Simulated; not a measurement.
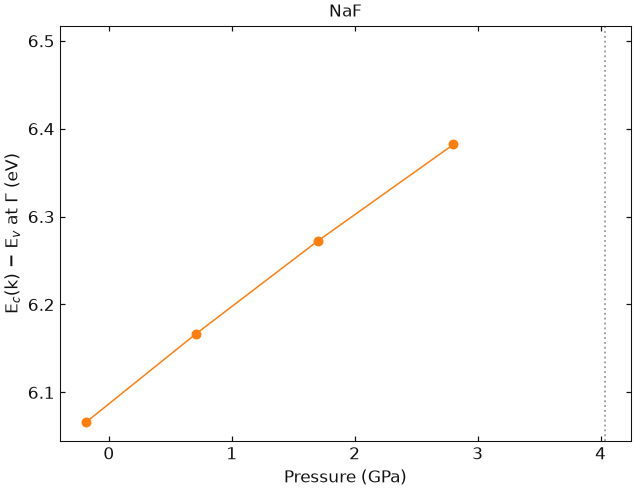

Lowest conduction level at Γ, counted from the valence-band top at Γ. One run is left out (dotted line).

System: rocksalt NaF, space group Fm-3m (No. 225), 2 atoms in the primitive cell. The cell is scaled uniformly. Level of theory: PBE, built-in PAW set, no spin polarisation, no spin-orbit coupling, 11×11×11 k mesh, 420 eV cutoff, Fermi-Dirac smearing of 0.03 eV.

| pressure | Γ (eV) | volume (Å³/atom) |
| --- | --- | --- |
| −0.2 GPa | 6.07 | 13.04 |
| 0.7 GPa | 6.17 | 12.79 |
| 1.7 GPa | 6.27 | 12.54 |
| 2.8 GPa | 6.38 | 12.29 |

> Estimate the values at 4.0 GPa.

A fit through the other points gives 6.52 eV at Γ (a straight line). The run itself gives 6.50 eV, within 0.02 eV of the estimate.

LDA, GGA and most meta-GGA functionals understate gaps. A mesh with an odd division misses points of the zone boundary, where a smaller gap can lie.

Cost: 5 timed runs behind this (inputs of 2 atoms) took 1.6 to 9.6 s of wall time each (median 1.6 s), on one thread (processor not recorded). The program was a development build.
